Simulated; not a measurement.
# Structure of HfS₂

HfS₂ (space group P3̄m1, No. 164), with a = 3.652 Å and c = 6.858 Å. This is the relaxed structure, by PBE.

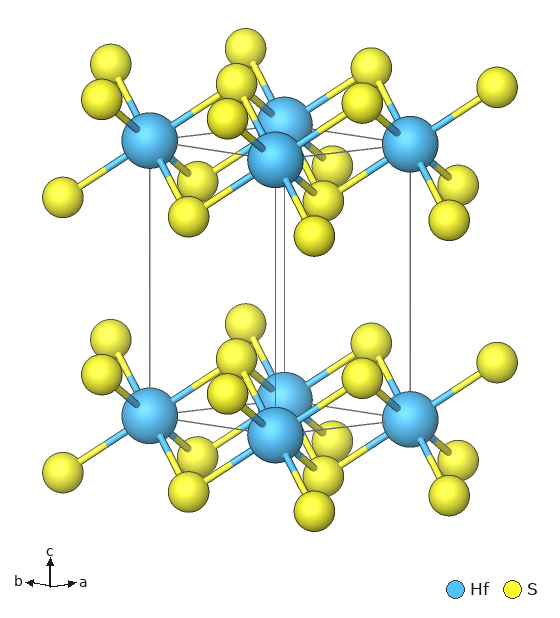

The frame is the conventional cell. Atoms beyond the cell are drawn where they complete the neighbours of those inside.

**How many S atoms surround each Hf, and how are they arranged?** Six S, at the corners of an octahedron, 2.56 Å away.

**And seen from S: to which atoms is it bound?** To three Hf.

**Which formula do these two numbers give?** Each Hf has 6 bonds to S and each S has 3 to Hf, so there are 6/3 = 2 S for each Hf: HfS₂.

Cost of the run (cell relaxation, PBE, HfS2, 3 atoms, k-mesh 9×9×4, cutoff 420 eV): 0.77 s of wall time on 8 threads of AMD EPYC 9R45 (Zen 5), shared host.
